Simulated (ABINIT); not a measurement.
# The band structure of Mg₂Si

Mg₂Si, cubic, space group Fm3̄m (No. 225), with a = 6.350 Å. The bands below were calculated in ABINIT with the LDA functional (a plane-wave cutoff of 1034 eV). Dots are the computed points. Zero is the top of the valence band.

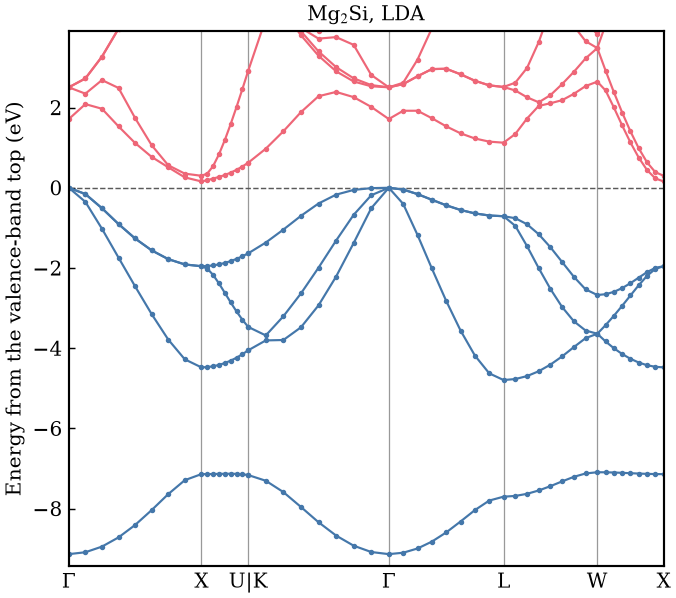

On the lines shown, the highest filled state is at Γ, the lowest empty one at X. That makes an indirect gap of 0.16 eV. Vertical transitions start at 1.71 eV, at Γ. The top valence bands (3 of them) reach down to −4.8 eV. A gap of 2.3 eV parts them from the next set. Gaps from LDA tend to fall short of measured ones, often by a third or more.

Measured cost of this study's runs, whether or not they are used above (ABINIT, LDA, Mg2Si, 3 atoms, cutoff 38 Ha), all on 4 MPI ranks of Arm Neoverse V1, shared host:

| run | k-mesh | wall time |
| --- | --- | --- |
| SCF | 6×6×6 | 11 s |
| bands | – | 16 s |

Each time is that of one step. Some steps read the files of earlier runs, which need not all be listed here.
